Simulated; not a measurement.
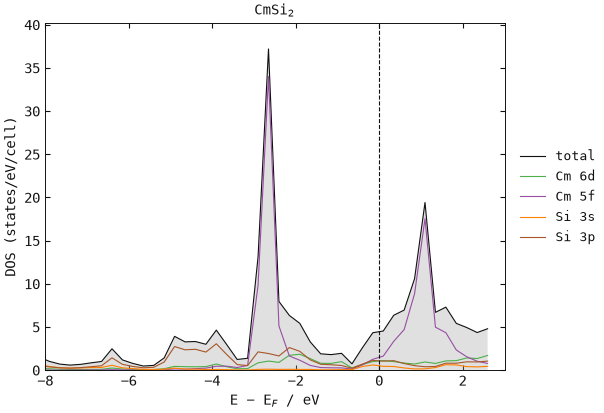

Density of states. Energies are counted from the Fermi level. The partial curves are projected on Löwdin-orthogonalised atomic shells.

System: CmSi₂, space group I4_1/amd (No. 141), 6 atoms in the cell.

DFT with PBE, PAW plane waves, spin-polarised, 6×6×6 k mesh, 420 eV cutoff, Fermi-Dirac smearing of 0.1 eV.

Question: What is the density of states at the Fermi level?

Answer: It is a metal. The density of states at the Fermi level is about 4.4 per eV and cell (mean within 0.25 eV), or 0.74 per atom.

Question: Which states dominate at the Fermi level?

Answer: By projected weight, the states within 0.3 eV of the Fermi level are Cm 5f (35 %), Si 3p (25 %), Cm 6d (25 %) and Si 3s (10 %).

Question: Where is the tallest peak in the window, and which states make it?

Answer: The tallest peak in the window is at −2.7 eV; by projected weight it is Cm 5f almost alone.

Question: Where is the centre of the Cm 5f band?

Answer: Over the range shown, the centre of the Cm 5f weight lies 0.9 eV below the Fermi level, and about 50 % of the shell is filled.

This magnetic state lies 4 meV an atom above the lowest one found. Spin-orbit coupling is left out, which matters for Cm.

Run time: the run behind this (6 atoms in its input) took 1.9 min of wall time on one thread (processor not recorded). The program was a development build.
